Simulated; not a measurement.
# GaN (P6_3mc): H_i (bond centre, by N), q = +1

Aim: the structure, spin and electronic states of H_i (bond centre, by N) in GaN (P6_3mc) with charge +1. The model is a cell of 72 host atoms with 1 H put in.

Main program and level: unnamed code; plane-wave PAW DFT, r2SCAN; relaxation and single points of a defect supercell at fixed charge in a uniform background.

**1. The structure**

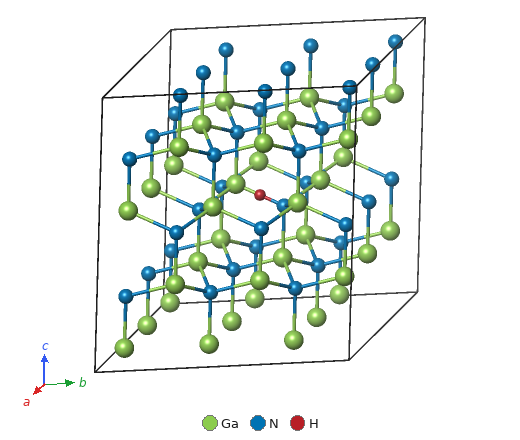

Start, viewed slightly off an axis; gallium green, nitrogen blue, hydrogen red.

The cell holds 73 atoms: 36 Ga, 36 N and 1 H. Its edges and angles: a = 9.550 Å, b = 9.550 Å, c = 10.368 Å, α = 90.0°, β = 90.0°, γ = 120.0°. It derives from GaN (space group P6_3mc). Nearest the centre at fractional (0.500, 0.333, 0.469): H73 at 0.00 Å, Ga26 at 0.97 Å, N35 at 0.97 Å, N32 at 2.45 Å, Ga33 at 2.45 Å, N27 at 2.45 Å, N3 at 2.45 Å, Ga58 at 2.45 Å. The cell carries charge +1.

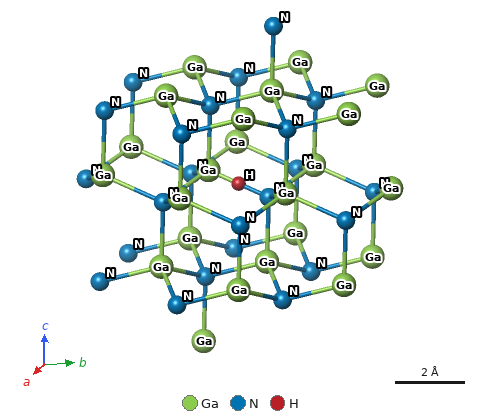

The atoms within 5 Å of the centre.

Structure file:

```xyz
73
Lattice="9.5498 0.0000 0.0000 -4.7749 8.2704 0.0000 0.0000 0.0000 10.3677" Properties=species:S:1:pos:R:3 pbc="T T T"
Ga    1.5916    0.9189    2.5873
Ga    0.0000    1.8379    5.1792
N     1.5916    0.9189    4.5405
N     0.0000    1.8379    1.9486
Ga    1.5916    0.9189    7.7711
Ga    0.0000    1.8379   10.3630
N     1.5916    0.9189    9.7243
N     0.0000    1.8379    7.1324
Ga    0.0000    3.6757    2.5873
Ga   -1.5916    4.5947    5.1792
N     0.0000    3.6757    4.5405
N    -1.5916    4.5947    1.9486
Ga    0.0000    3.6757    7.7711
Ga   -1.5916    4.5947   10.3630
N     0.0000    3.6757    9.7243
N    -1.5916    4.5947    7.1324
Ga   -1.5916    6.4325    2.5873
Ga   -3.1833    7.3515    5.1792
N    -1.5916    6.4325    4.5405
N    -3.1833    7.3515    1.9486
Ga   -1.5916    6.4325    7.7711
Ga   -3.1833    7.3515   10.3630
N    -1.5916    6.4325    9.7243
N    -3.1833    7.3515    7.1324
Ga    4.7749    0.9189    2.5873
Ga    3.1833    1.8379    5.1792
N     4.7749    0.9189    4.5405
N     3.1833    1.8379    1.9486
Ga    4.7749    0.9189    7.7711
Ga    3.1833    1.8379   10.3630
N     4.7749    0.9189    9.7243
N     3.1833    1.8379    7.1324
Ga    3.1833    3.6757    2.5873
Ga    1.5916    4.5947    5.1792
N     3.1833    3.6757    4.5405
N     1.5916    4.5947    1.9486
Ga    3.1833    3.6757    7.7711
Ga    1.5916    4.5947   10.3630
N     3.1833    3.6757    9.7243
N     1.5916    4.5947    7.1324
Ga    1.5916    6.4325    2.5873
Ga    0.0000    7.3515    5.1792
N     1.5916    6.4325    4.5405
N     0.0000    7.3515    1.9486
Ga    1.5916    6.4325    7.7711
Ga    0.0000    7.3515   10.3630
N     1.5916    6.4325    9.7243
N     0.0000    7.3515    7.1324
Ga    7.9582    0.9189    2.5873
Ga    6.3665    1.8379    5.1792
N     7.9582    0.9189    4.5405
N     6.3665    1.8379    1.9486
Ga    7.9582    0.9189    7.7711
Ga    6.3665    1.8379   10.3630
N     7.9582    0.9189    9.7243
N     6.3665    1.8379    7.1324
Ga    6.3665    3.6757    2.5873
Ga    4.7749    4.5947    5.1792
N     6.3665    3.6757    4.5405
N     4.7749    4.5947    1.9486
Ga    6.3665    3.6757    7.7711
Ga    4.7749    4.5947   10.3630
N     6.3665    3.6757    9.7243
N     4.7749    4.5947    7.1324
Ga    4.7749    6.4325    2.5873
Ga    3.1833    7.3515    5.1792
N     4.7749    6.4325    4.5405
N     3.1833    7.3515    1.9486
Ga    4.7749    6.4325    7.7711
Ga    3.1833    7.3515   10.3630
N     4.7749    6.4325    9.7243
N     3.1833    7.3515    7.1324
H     3.1833    2.7568    4.8598
```

The host's dielectric constants go in as inputs: (5.83, 5.83, 6.02) for the electrons alone, (10.10, 10.10, 11.19) with the ions, computed on the host (DFPT, PBEsol, on the r2SCAN cell), and a cell off the functional's own equilibrium shifts the ionic part.

The cell's shortest repeat is 9.5 Å.

**2. Relaxing the atoms, r2SCAN**

Each atom starts 0.05 Å or so off its site in a random direction: a symmetric start keeps its symmetry, and would miss off-centre moves and Jahn–Teller distortions. Forces are taken at one point at (¼, ¼, ¼). The cell holds 1 electron fewer than the neutral one, with a uniform background that keeps it neutral on the whole.

Input file qp1.relax/input.yaml:

```yaml
crystal:
  lattice:
    - [3.18327254, 0.0, 0.0]
    - [-1.59163627, 2.75679489, 0.0]
    - [0.0, 0.0, 5.18383161]
  atoms:
    - { symbol: Ga, position: [0.66666667, 0.33333333, 0.49910624] }
    - { symbol: Ga, position: [0.33333333, 0.66666667, 0.99910624] }
    - { symbol: "N", position: [0.66666667, 0.33333333, 0.87589376] }
    - { symbol: "N", position: [0.33333333, 0.66666667, 0.37589376] }
  supercell: [3, 3, 2]
  defects: [{ interstitial: { symbol: H, position: [0.5, 0.333333, 0.46875] } }]
total_charge: 1
basis:
  ecutwfc: 500
  xc_grid: 2
hamiltonian:
  xc: r2scan
  pseudopotentials: { kind: paw, paw: { folder: soft_1 } }
kpoints:
  mp_grid: { grid: [1, 1, 1], shift: [0.25, 0.25, 0.25] }
scf:
  occupations: { method: fixed }
  max_iter: 100
output:
  forces: true
  charged_corrections: { epsilon: [5.83, 5.83, 6.02], static_epsilon: [10.1, 10.1, 11.19] }
relax:
  f_tol: 0.02
  max_steps: 80
  random_displacement: { amplitude: 0.05, seed: 2654 }
checkpoint:
  write: "../qp1.relax.run"
  compress: false
  write_wavefunctions: true
  write_every: 100000
```

On the command line:

```console
$ dft run input.yaml --threads 4 --pin off --max-ram 15073MiB --backend cpu --events-out ev --progress --plain --runs-dir out
```

Numbers of over 12 decimals in the logs are rounded to 6 here.

The program printed:

```text
[... repeated set-up lines and file paths are left out, and long positions are rounded to six places ...]
Engine: dft, aarch64-unknown-linux-gnu
Pseudopotentials: kind: paw
Pseudopotential: Ga, paw, valence charge 13, recommended cutoff 500 eV (meta_gga), soft_1/Ga.paw
Pseudopotential: N, paw, valence charge 5, recommended cutoff 500 eV (meta_gga), soft_1/N.paw
Pseudopotential: H, paw, valence charge 1, recommended cutoff 500 eV (meta_gga), soft_1/H.paw
Functional definition: r2SCAN
  parameter k0 = 0.174
  parameter k1 = 0.065
  parameter a1 = 4.9479
  exchange = r2scan_x(k0 = k0, k1 = k1, a1 = a1)
  correlation = r2scan_c
Crystal: 73 atoms, lattice volume = 818.845 Å³
Basis set: ecut = 500 eV, 20899 PW (Γ), exchange–correlation on 144×144×160 points (8 copies of the dense FFT grid, shifted against one another)
Bands: 397, of which v1, the nominal top of the filled ones, is band 324 counted from 1 (323 counted from 0)
Symmetry: 1 space group operations
k-points: 1
Non-local potential: Ga, projectors of the file, l = 0: 2, l = 1: 2, l = 2: 3, l = 3: 1
Non-local potential: N, projectors of the file, l = 0: 2, l = 1: 2, l = 2: 1
Non-local potential: H, projectors of the file, l = 0: 2, l = 1: 1
PAW form: soft (Blöchl's): semilocal exchange-correlation on the pseudo side does not see the compensation charge
PAW frozen core: Ga, regenerated for the run's functional (the file was generated under x = pbe(κ = 0.804, μ = 0.219515), c = pbe(β = 0.066725))
PAW frozen core: N, regenerated for the run's functional (the file was generated under x = pbe(κ = 0.804, μ = 0.219515), c = pbe(β = 0.066725))
PAW one-centre angular grid: Ga, 590 points (default); XC on 160 Gauss nodes
PAW one-centre angular grid: N, 302 points (default); XC on 160 Gauss nodes
PAW one-centre angular grid: H, 302 points (default); XC on 160 Gauss nodes
Initial density: superposition of atomic densities (chi_scale 0.1, normalization cell, long waves kept (reshape's long-wave potential 0.04 eV rms))
Initial wavefunctions: pseudopotential atomic-orbital guess
Functional: x = r2scan, c = r2scan; τ floored in thin density (d = 2e-4 eV/Å³)
SCF iter   1: F=—  HF=-150387.223688 eV  |F-HF|=—  |Δ(HF+E_count)|=         —  Δρ=1.22e-1  dr2=9.42e1  dr2_τ=1.05e1  ethr=3.10e-3  ⟨swp⟩=4.0  Hψ=1343  notcnv=0  defer=69
preconditioner: auto → Resta (q_TF=auto, 2.624 Å⁻¹)  ε∞=4.3  [insulator: Δε(μ)=4.451 eV  Ē_g=18.098 eV  n_scr=236 (ndim 8)  ℏωp=33.0 eV  f_vac=0.000  ε∞_Penn≈4.3]
SCF iter   2: F=—  HF=-150366.653293 eV  |F-HF|=—  |Δ(HF+E_count)|=    2.06e1  Δρ=5.35e-2  dr2=1.32e1  dr2_τ=1.36e0  ethr=3.10e-3  ⟨swp⟩=3.0  Hψ=764  notcnv=0  defer=71
SCF iter   3: F=—  HF=-150367.650451 eV  |F-HF|=—  |Δ(HF+E_count)|=   9.97e-1  Δρ=1.82e-2  dr2=2.12e0  dr2_τ=1.44e-1  ethr=2.03e-3  ⟨swp⟩=2.0  Hψ=333  notcnv=0  defer=70
SCF iter   4: F=—  HF=-150367.505852 eV  |F-HF|=—  |Δ(HF+E_count)|=   1.45e-1  Δρ=4.02e-3  dr2=8.33e-2  dr2_τ=4.50e-3  ethr=3.27e-4  ⟨swp⟩=3.0  Hψ=657  notcnv=0  defer=71
SCF iter   5: F=—  HF=-150367.557157 eV  |F-HF|=—  |Δ(HF+E_count)|=   5.13e-2  Δρ=1.63e-3  dr2=2.14e-2  dr2_τ=2.72e-3  ethr=1.28e-5  ⟨swp⟩=3.0  Hψ=760  notcnv=0  defer=71
SCF iter   6: F=—  HF=-150367.550257 eV  |F-HF|=—  |Δ(HF+E_count)|=   6.90e-3  Δρ=3.47e-4  dr2=1.01e-3  dr2_τ=4.17e-5  ethr=3.30e-6  ⟨swp⟩=3.0  Hψ=658  notcnv=0  defer=71
SCF iter   7: F=—  HF=-150367.551002 eV  |F-HF|=—  |Δ(HF+E_count)|=   7.45e-4  Δρ=1.26e-4  dr2=9.00e-5  dr2_τ=1.06e-5  ethr=1.56e-7  ⟨swp⟩=2.0  Hψ=654  notcnv=0  defer=71
SCF iter   8: F=—  HF=-150367.551046 eV  |F-HF|=—  |Δ(HF+E_count)|=   4.34e-5  Δρ=5.97e-5  dr2=2.88e-5  dr2_τ=2.12e-6  ethr=1.54e-9  ⟨swp⟩=5.0  Hψ=1588  notcnv=0
SCF iter   9: F=-150367.551046 eV  HF=-150367.551048 eV  |F-HF|=1.87e-6  |Δ(HF+E_count)|=   1.88e-6  Δρ=1.97e-5  dr2=3.09e-6  dr2_τ=3.46e-7  ethr=1.54e-9  ⟨swp⟩=4.0  Hψ=1296  notcnv=0
SCF 1 converged in 9 iterations: F = -150367.551046 eV  dr2 = 3.09e-6
  greatest PAW one-centre occupation: 0.995 electrons in one spin orbital (limit 2), on the Ga atom at site 25 (counted from 0), in its partial waves of l = 2
relax step   1: F+E_penalty+E_count = -150367.55104567 eV  Δ(F+E_penalty+E_count) = +0.000e0 eV  max|allowed force component| = 3.181e1 eV/Å  Δτ_max = 0.0000 Å  (9 SCF iters, dr2 threshold 1.00e-5 eV, accepted)
[... the SCF cycles and remarks between the steps are left out from here to the last step ...]
relax step   2: F+E_penalty+E_count = -150373.54034465 eV  Δ(F+E_penalty+E_count) = -5.989e0 eV  max|allowed force component| = 1.387e1 eV/Å  Δτ_max = 0.1275 Å  (7 SCF iters, dr2 threshold 1.00e-4 eV, accepted)
relax step   3: F+E_penalty+E_count = -150375.63427706 eV  Δ(F+E_penalty+E_count) = -2.094e0 eV  max|allowed force component| = 8.600e0 eV/Å  Δτ_max = 0.2000 Å  (6 SCF iters, dr2 threshold 1.00e-4 eV, accepted)
relax step   4: F+E_penalty+E_count = -150376.70906883 eV  Δ(F+E_penalty+E_count) = -1.075e0 eV  max|allowed force component| = 2.745e0 eV/Å  Δτ_max = 0.2000 Å  (6 SCF iters, dr2 threshold 1.00e-4 eV, accepted)
relax step   5: F+E_penalty+E_count = -150377.00377065 eV  Δ(F+E_penalty+E_count) = -2.947e-1 eV  max|allowed force component| = 7.764e-1 eV/Å  Δτ_max = 0.1883 Å  (6 SCF iters, dr2 threshold 1.00e-4 eV, accepted)
relax step   6: F+E_penalty+E_count = -150377.02693771 eV  Δ(F+E_penalty+E_count) = -2.317e-2 eV  max|allowed force component| = 1.387e-1 eV/Å  Δτ_max = 0.0976 Å  (5 SCF iters, dr2 threshold 4.82e-5 eV, accepted)
relax step   7: F+E_penalty+E_count = -150377.03813849 eV  Δ(F+E_penalty+E_count) = -1.120e-2 eV  max|allowed force component| = 1.295e-1 eV/Å  Δτ_max = 0.0987 Å  (6 SCF iters, dr2 threshold 1.20e-6 eV, accepted)
relax step   8: F+E_penalty+E_count = -150377.05097301 eV  Δ(F+E_penalty+E_count) = -1.283e-2 eV  max|allowed force component| = 6.752e-1 eV/Å  Δτ_max = 0.1987 Å  (7 SCF iters, dr2 threshold 1.05e-6 eV, accepted)
relax step   9: F+E_penalty+E_count = -150377.07287452 eV  Δ(F+E_penalty+E_count) = -2.190e-2 eV  max|allowed force component| = 1.985e-1 eV/Å  Δτ_max = 0.1136 Å  (5 SCF iters, dr2 threshold 1.00e-4 eV, accepted)
relax step  10: F+E_penalty+E_count = -150377.07684178 eV  Δ(F+E_penalty+E_count) = -3.967e-3 eV  max|allowed force component| = 2.131e-1 eV/Å  Δτ_max = 0.0708 Å  (5 SCF iters, dr2 threshold 3.41e-6 eV, accepted)
relax step  11: F+E_penalty+E_count = -150377.07986731 eV  Δ(F+E_penalty+E_count) = -3.026e-3 eV  max|allowed force component| = 6.046e-1 eV/Å  Δτ_max = 0.1653 Å  (6 SCF iters, dr2 threshold 3.93e-6 eV, accepted)
relax step  12: F+E_penalty+E_count = -150377.09302034 eV  Δ(F+E_penalty+E_count) = -1.315e-2 eV  max|allowed force component| = 2.010e-1 eV/Å  Δτ_max = 0.2000 Å  (5 SCF iters, dr2 threshold 1.00e-4 eV, accepted)
relax step  13: F+E_penalty+E_count = -150376.92624719 eV  Δ(F+E_penalty+E_count) = +1.668e-1 eV  max|allowed force component| = 1.198e0 eV/Å  Δτ_max = 0.1170 Å  (8 SCF iters, dr2 threshold 4.47e-6 eV, rejected (line search))
relax step  14: F+E_penalty+E_count = -150377.10271067 eV  Δ(F+E_penalty+E_count) = -9.690e-3 eV  max|allowed force component| = 5.003e-2 eV/Å  Δτ_max = 0.0571 Å  (9 SCF iters, accepted)
relax step  15: F+E_penalty+E_count = -150377.10870552 eV  Δ(F+E_penalty+E_count) = -5.995e-3 eV  max|allowed force component| = 8.211e-2 eV/Å  Δτ_max = 0.1000 Å  (8 SCF iters, accepted)
relax step  16: F+E_penalty+E_count = -150377.11300696 eV  Δ(F+E_penalty+E_count) = -4.301e-3 eV  max|allowed force component| = 5.441e-1 eV/Å  Δτ_max = 0.1482 Å  (7 SCF iters, dr2 threshold 4.21e-7 eV, accepted)
relax step  17: F+E_penalty+E_count = -150377.15726167 eV  Δ(F+E_penalty+E_count) = -4.425e-2 eV  max|allowed force component| = 3.719e-1 eV/Å  Δτ_max = 0.2000 Å  (6 SCF iters, dr2 threshold 1.00e-4 eV, accepted)
relax step  18: F+E_penalty+E_count = -150377.11300387 eV  Δ(F+E_penalty+E_count) = +4.426e-2 eV  max|allowed force component| = 1.274e0 eV/Å  Δτ_max = 0.1989 Å  (5 SCF iters, dr2 threshold 6.47e-5 eV, rejected (line search))
relax step  19: F+E_penalty+E_count = -150377.17747424 eV  Δ(F+E_penalty+E_count) = -2.021e-2 eV  max|allowed force component| = 1.707e-1 eV/Å  Δτ_max = 0.0995 Å  (9 SCF iters, accepted)
relax step  20: F+E_penalty+E_count = -150377.18287788 eV  Δ(F+E_penalty+E_count) = -5.404e-3 eV  max|allowed force component| = 1.793e-2 eV/Å  Δτ_max = 0.0757 Å  (5 SCF iters, dr2 threshold 6.14e-6 eV, accepted)
iter 1 solved again at ethr=4.52e-10 eV; its pass at ethr=3.10e-3 eV (dr2=2.93e-6 eV) is discarded
SCF iter   1: F=—  HF=-150377.182880 eV  |F-HF|=—  |Δ(HF+E_count)|=         —  Δρ=2.08e-5  dr2=2.93e-6  dr2_τ=1.52e-7  ethr=4.52e-10  ⟨swp⟩=1.0  Hψ=999  notcnv=0  defer=66
SCF iter   2: F=—  HF=-150377.182880 eV  |F-HF|=—  |Δ(HF+E_count)|=   6.26e-7  Δρ=1.21e-5  dr2=9.71e-7  dr2_τ=2.57e-8  ethr=4.52e-10  ⟨swp⟩=2.0  Hψ=654  notcnv=0  defer=66
SCF iter   3: F=—  HF=-150377.182880 eV  |F-HF|=—  |Δ(HF+E_count)|=   2.14e-7  Δρ=6.94e-6  dr2=3.84e-7  dr2_τ=7.93e-9  ethr=1.50e-10  ⟨swp⟩=2.0  Hψ=548  notcnv=0  defer=66
SCF iter   4: F=-150377.182880 eV  HF=-150377.182880 eV  |F-HF|=2.71e-9  |Δ(HF+E_count)|=   2.03e-7  Δρ=1.29e-6  dr2=1.15e-8  dr2_τ=1.03e-9  ethr=1.54e-11  ⟨swp⟩=2.0  Hψ=1331  notcnv=0
SCF 21 converged in 4 iterations: F = -150377.182880 eV  dr2 = 1.15e-8
relax step  21: F+E_penalty+E_count = -150377.18288004 eV  Δ(F+E_penalty+E_count) = -2.156e-6 eV  max|allowed force component| = 1.818e-2 eV/Å  Δτ_max = 0.0000 Å  (4 SCF iters, accepted)
NSCF: frozen V_eff on 1 k-points
the band table was solved once a step of the walk had ended and its energy, with any forces and stress, was formed, with the checks that follow a solve (1482 applications of the Hamiltonian). They found nothing against the state; [...]
iter 1 solved again at ethr=1.78e-12 eV; its pass at ethr=3.10e-3 eV (dr2=1.15e-8 eV) is discarded
SCF iter   1: F=—  HF=-150377.182880 eV  |F-HF|=—  |Δ(HF+E_count)|=         —  Δρ=1.29e-6  dr2=1.15e-8  dr2_τ=1.03e-9  ethr=1.78e-12  ⟨swp⟩=2.0  Hψ=1407  notcnv=0
SCF iter   2: F=-150377.182880 eV  HF=-150377.182880 eV  |F-HF|=4.37e-10  |Δ(HF+E_count)|=  8.73e-11  Δρ=6.67e-7  dr2=3.57e-9  dr2_τ=1.50e-10  ethr=1.77e-12  ⟨swp⟩=3.0  Hψ=942  notcnv=0
SCF 22 converged in 2 iterations: F = -150377.182880 eV  dr2 = 3.57e-9
NSCF: frozen V_eff on 1 k-points
the band table was solved once a step of the walk had ended and its energy, with any forces and stress, was formed, with the checks that follow a solve (1122 applications of the Hamiltonian). They found nothing against the state; [...]
SCF converged after 2 iterations
Free energy (F): -150377.182880 eV
Harris-Foulkes:  -150377.182880 eV  (|F-HF|=4.37e-10)
Internal energy: -150377.182880 eV  (E = F + TS)
E sigma→0 (E₀):  -150377.182880 eV
Fermi energy:    9.159304 eV
--- Per-component energies (eV) ---
  E_band       = -540.120150
  E_kinetic    = 8660.719283
  E_local      = -50974.469030  (includes V_loc(G=0)·N_el)
  E_nonlocal   = -1909.567143
  E_hartree    = 32364.285763
  E_xc         = -4171.985337
  E_vxc        = -5042.247556  (∫ρ·V_xc dr)
  E_paw        = -77091.872295  (= ΣΔE_a)
  E_vpaw       = -16277.807982  (= ΣTr[D̂ρ^β])
  E_aug_tail   = 0.000798  (compensation charges beyond the density's cutoff)
  E_vtau       = 274.680369  (kinetic-family band-sum trace: ∫τ·v_τ [+ j·A + Jᵃ·Aᵃ] dr)
  E_ewald      = -57229.720235
  E_core_change = -24.574685  (= ΣΔE_core)
  E_smearing   = -0.000000  (= −TS)
  E_closure    = -0.000000  (closes the sum)
  E_deformation_potential = 18.131175  (in the stress; not in F)
  Σ components = -150377.182880   (vs F -150377.182880, Δ=0.00e0)
--- Forces (eV/Å), atoms counted from 1 ---
  atom   1  Ga    -0.00151771    -0.00263916    -0.00452084
  atom   2  Ga    -0.00268828     0.00158136     0.00517273
  atom   3  N      0.00008512     0.00178456     0.00133667
  [... 22 atoms left out ...]
  atom  26  Ga    -0.00151635     0.00178147     0.00306832
  atom  27  N      0.00079335     0.00128486     0.00274656
  atom  28  N     -0.00127937    -0.00274790    -0.00066762
  [... 3 atoms left out ...]
  atom  32  N     -0.00257015    -0.00095597    -0.00317143
  atom  33  Ga    -0.00216117     0.00235485     0.00095046
  atom  34  Ga    -0.00061597    -0.00018318     0.00380863
  atom  35  N      0.01820798    -0.01685724    -0.00791377
  [... 22 atoms left out ...]
  atom  58  Ga    -0.00549547     0.00535944     0.00268290
  [... 14 atoms left out ...]
  atom  73  H     -0.00978020     0.01422731    -0.00403085
  max |Σ_I F_I| component: 3.64e-3 eV/Å
--- Charged-cell corrections in eV (Makov–Payne, q = +1.000 e, ε = [10.100, 10.100, 11.190]) ---
  F (periodic)     = -150377.182880  (uncorrected; the corrections below are reported, never added to it)
  E_corr1          = +0.209877  (monopole, q²α_M/2ε̄L, of the cell on which ε is isotropic)
  F Makov-Payne    = -150376.973003  (F + E_corr1; no measured alignment; for a localised charge, not one spread in a band: unchecked)
  no potential alignment in this run, which stands beside a crystal: run the host's input off dft write-host-input, and read the two finished runs by dft place-levels (neither reads a slab, a wire or a sheet, whose cell leaves a vacuum)
--- Band table (eV) ---
  k-point 0: bands = ["-8.1156", "-7.0799", "-6.9055", "-6.8779", [... 389 left out ...] "18.5546", "18.6659", "18.8580", "18.9500"]
--- Relaxed structure (21 steps of the walk, 19 accepted, 0 SCFs on fresh bases) ---
  F+E_penalty+E_count = -150377.18288004 eV   max|allowed force component| = 1.818e-2 eV/Å
  atoms:
    - { symbol: Ga, position: [0.219708, 0.110466, 0.249796] }
    - { symbol: Ga, position: [0.107065, 0.220532, 0.501411] }
    - { symbol: N, position: [0.216929, 0.108959, 0.438650] }
    [... 22 atoms left out ...]
    - { symbol: Ga, position: [0.429262, 0.206147, 0.508438] }
    - { symbol: N, position: [0.552423, 0.111131, 0.439569] }
    - { symbol: N, position: [0.441984, 0.222031, 0.188441] }
    [... 3 atoms left out ...]
    - { symbol: N, position: [0.441630, 0.219775, 0.692274] }
    - { symbol: Ga, position: [0.551079, 0.446962, 0.236369] }
    - { symbol: Ga, position: [0.439215, 0.558478, 0.502383] }
    - { symbol: N, position: [0.561613, 0.436355, 0.434854] }
    [... 22 atoms left out ...]
    - { symbol: Ga, position: [0.791414, 0.568279, 0.508270] }
    [... 14 atoms left out ...]
    - { symbol: H, position: [0.620314, 0.376112, 0.404714] }
```

Elapsed: 9.5 min, on 4 threads of Arm Neoverse V2, shared host; peak memory 2.8 GiB; 36 min of CPU time.

(Continued in part 2 of 2.)

[Logs are printed without paths, hosts, clocks, repeated set-up lines and the standing remarks that a program may print on its own settings, such as how far it seeks lower states.]

[Hosts, paths, dates, database ids (printed as entryN), source tags and the programs' standing remarks are cut or masked in the printed files.]

[A defect's name tells the site on which it was built; relaxed atoms can leave that site.]

[For some hosts the program warned that the k-mesh of the response run may be too coarse for force constants and the static dielectric constant; such warnings are not shown here.]
